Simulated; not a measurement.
# Kohn anomalies in ScAs (Fm-3m), part 2 of 2

Aim: see how the phonons of ScAs (Fm-3m) along the first symmetry line respond to the electronic smearing.

DFT PBEsol, scalar-relativistic, plane waves, PAW; PAW set soft_1.

So far. Step 2 (Relaxation): The largest force is now zero by symmetry and the largest stress component 0.0038 GPa, small enough for phonons. Step 4 (Phonons along a line: Fermi–Dirac smearing of 0.25 eV): Against step 3 (now smearing width 0.25 eV), the free energy moves by -15.5 meV an atom. The relaxed cell has a = 5.410 Å (conventional setting).

### Step 5. Phonons along a line: Fermi–Dirac smearing of 0.04 eV (continued)

Each wavevector solved by linear response. Table of frequency by |q| along the line:

```csv
|q| along the line (Å⁻¹),mode 1 = mode 2 (cm⁻¹),mode 3 (cm⁻¹),mode 4 (cm⁻¹),mode 5 (cm⁻¹),mode 6 (cm⁻¹)
0.000,0,0,249,249,249
0.145,21.6,49.7,241,248,248
0.435,60.4,139,243,248,248
0.726,89.6,186,220,246,246
1.016,106,137,236,236,248
```

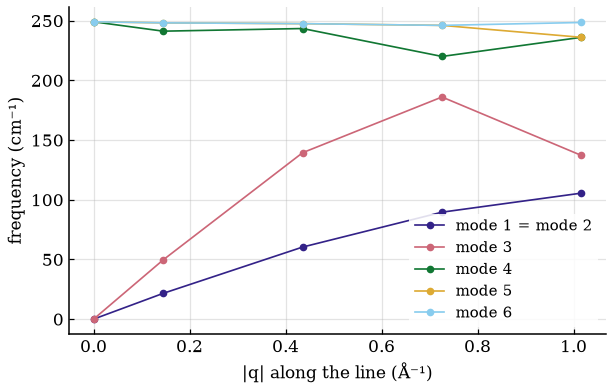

Frequency against |q| along the line.

Against step 3 (now smearing width 0.04 eV), the free energy moves by +2.1 meV an atom.

### Step 6. Phonons along a line: Methfessel–Paxton smearing of 0.2 eV

Each wavevector is solved by itself, so no interpolation smooths a dip of the branch.

input.yaml

```yaml
crystal:
  lattice:
    - [0.0, 2.7049655207, 2.7049655207]
    - [2.7049655207, 0.0, 2.7049655207]
    - [2.7049655207, 2.7049655207, 0.0]
  atoms:
    - { symbol: Sc, position: [0.0, 0.0, 0.0] }
    - { symbol: As, position: [0.5, 0.5, 0.5] }
kpoints:
  mp_grid: { grid: [16, 16, 16] }
hamiltonian:
  xc: pbesol
  pseudopotentials: { kind: paw, paw: { folder: soft_1 }, xc_functional: pbe }
scf:
  occupations: { method: methfessel_paxton, width: 0.2 }
output:
  eigenvalues: true
phonons:
  method: dfpt
  qpoints:
    - [0, 0, 0]
    - [0.0625, 0.0, 0.0625]
    - [0.1875, 0.0, 0.1875]
    - [0.3125, 0.0, 0.3125]
    - [0.4375, 0.0, 0.4375]
```

On the command line:

```
$ dft run input.yaml --threads 4 --pin off --max-ram 12288MiB --backend cpu --events-out ev --progress --plain --runs-dir out
```

Numbers of over 12 decimals in the logs are rounded to 6 here.

What it wrote:

```text
[...]
Crystal: 2 atoms, lattice volume = 39.584 Å³
Basis set: ecut = 420 eV, 749 PW (Γ), exchange–correlation on 54×54×54 points (8 copies of the dense FFT grid, shifted against one another)
Bands: 17, of which v1, the nominal top of the filled ones, is band 13 counted from 1 (12 counted from 0)
Symmetry: 48 space group operations
k-points: 145 of 4096
[...]
SCF iter   1: F=—  HF=-6927.370552 eV  |F-HF|=—  |Δ(HF+E_count)|=         —  Δρ=3.72e-2  dr2=5.05e-1  ethr=3.10e-3  ⟨swp⟩=4.9  Hψ=10166  notcnv=0
[...]
SCF iter  10: F=-6927.242720 eV  HF=-6927.242720 eV  |F-HF|=1.82e-12  |Δ(HF+E_count)|=  5.58e-10  S|Δr|=    0.00e0  Δρ=9.95e-8  dr2=1.51e-12  ethr=1.00e-12  ⟨swp⟩=4.0  Hψ=12566  notcnv=0
SCF 1 converged in 10 iterations: F = -6927.242720 eV  dr2 = 1.51e-12
[...]
SCF converged after 10 iterations
Stability not checked: this state was not tested for a lower state beside it, because cold or Methfessel-Paxton smearing, or corrected tetrahedra, fill the levels in a way that the test cannot read (fill_not_monotonic; see scf.lower_state_search)
Free energy (F): -6927.242720 eV
[...]
Internal energy: -6927.242326 eV  (E = F + TS)
E sigma→0 (E₀):  -6927.242621 eV
Entropy (-TS):   -0.000393 eV (-0.197 meV/atom)
Fermi energy:    10.991190 eV
Step filling:    the computed levels leave a gap of 0.0360 eV = 0.2 smearing widths at the electron count; against every level under it full and every level over it empty, smearing changes F+E_penalty+E_count by -0.321 meV and its σ→0 estimate by -0.223 meV
[...]
--- Band table (eV; the first three rows and the last of 145) ---
  k-point 0: bands = [... 9 lower, -0.7773, 11.9933, 11.9933, 11.9933, 12.0026, 12.0026, 12.0026, 12.4891]
  k-point 1: bands = [... 9 lower, -0.7279, 11.2543, 11.4581, 11.4581, 12.1144, 12.1144, 12.4389, 13.0107]
  k-point 2: bands = [... 9 lower, -0.5827, 10.3070, 10.8501, 10.8501, 12.2455, 12.2455, 12.6588, 13.7747]
  k-point 144: bands = [... 9 lower, 1.0511, 7.9113, 7.9113, 8.5180, 13.2853, 13.2853, 13.9311, 14.0464]
[...]
ASR residual: 8.731e-5 → 0.000e0 eV/Å²; symmetrization residual: 2.325e-7 eV/Å²
  ASR residual per site (eV/Å²): 3.42e-5 8.73e-5
  Γ frequencies (cm⁻¹): 0.00 0.00 0.00 249.47 249.47 249.47
[...]
--- Phonons (arbitrary-q DFPT): 5 explicit q-points ---
[...]
```

Wall time 4.9 min (4 threads of Arm Neoverse V1, shared host); peak memory 2.1 GiB; 19 min of CPU time.

Each wavevector solved by linear response. Table of frequency by |q| along the line:

```csv
|q| along the line (Å⁻¹),mode 1 = mode 2 (cm⁻¹),mode 3 (cm⁻¹),mode 4 (cm⁻¹),mode 5 (cm⁻¹),mode 6 (cm⁻¹)
0.000,0,0,249,249,249
0.145,21.8,49.7,243,248,248
0.435,60.4,139,244,248,248
0.726,89.6,186,220,246,246
1.016,106,137,236,236,248
```

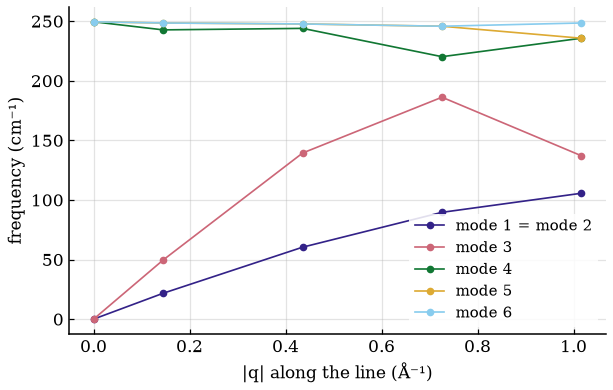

Frequency against |q| along the line.

Against step 3 (now occupations Methfessel-Paxton and smearing width 0.2 eV), the free energy moves by +2.4 meV an atom.

### Step 7. The lowest branch at each setting

Lowest frequency against |q| along the line:

```csv
|q| along the line (Å⁻¹),"fermi dirac 0.1 eV, k 16x16x16 (cm⁻¹)","fermi dirac 0.25 eV, k 16x16x16 (cm⁻¹)","fermi dirac 0.04 eV, k 16x16x16 (cm⁻¹)","methfessel paxton 0.2 eV, k 16x16x16 (cm⁻¹)"
0.000,0,0,0,0
0.145,21.7,21.2,21.6,21.8
0.435,60.2,59.1,60.4,60.4
0.726,89.5,88.0,89.6,89.6
1.016,106,104,106,106
```

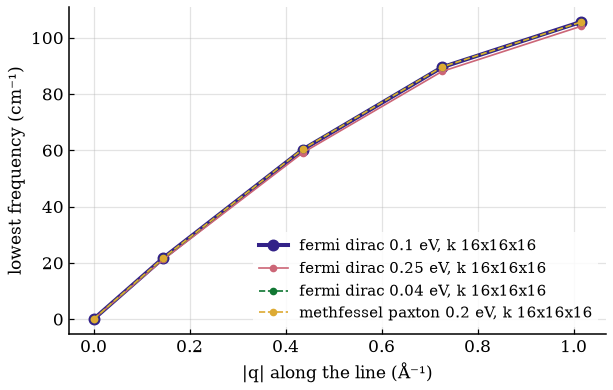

Lowest frequency against |q| along the line.

### Step 8. Outcome

```json
{
 "phonon run of the rows without a label of their own": "PBEsol, k 16×16×16",
 "lowest branch at the last solved point, Fermi–Dirac 0.1 eV": "106 cm⁻¹ at |q| = 1.02 Å⁻¹",
 "lowest branch at the last solved point, Fermi–Dirac 0.25 eV": "104 cm⁻¹ at |q| = 1.02 Å⁻¹",
 "lowest branch at the last solved point, Fermi–Dirac 0.04 eV": "106 cm⁻¹ at |q| = 1.02 Å⁻¹",
 "lowest branch at the last solved point, Methfessel–Paxton 0.2 eV": "106 cm⁻¹ at |q| = 1.02 Å⁻¹"
}
```

**Reading.** No branch softens by more than 4 % of the top frequency as the smearing narrows, so no anomaly that hangs on the smearing shows at these points. The line holds 5 wavevectors, so a narrow dip between them would be missed. Between Fermi–Dirac 0.25 eV and Fermi–Dirac 0.04 eV the largest change, with modes counted by rank of frequency, is in mode 4 at |q| = 0.435 Å⁻¹, from 234 to 243 cm⁻¹. Where branches cross, a count by rank can hide a softening. At the narrowest width the k mesh may not resolve the Fermi surface, so part of the change can be mesh noise. The PAW files were made for PBE; under other functionals the run regenerates their frozen core.

[Logs are printed without paths, hosts, clocks, repeated set-up lines and the standing remarks that a program may print on its own settings, such as how far it seeks lower states.]

[Hosts, paths, dates, database ids (printed as entryN), source tags and the programs' standing remarks are cut or masked in the printed files.]
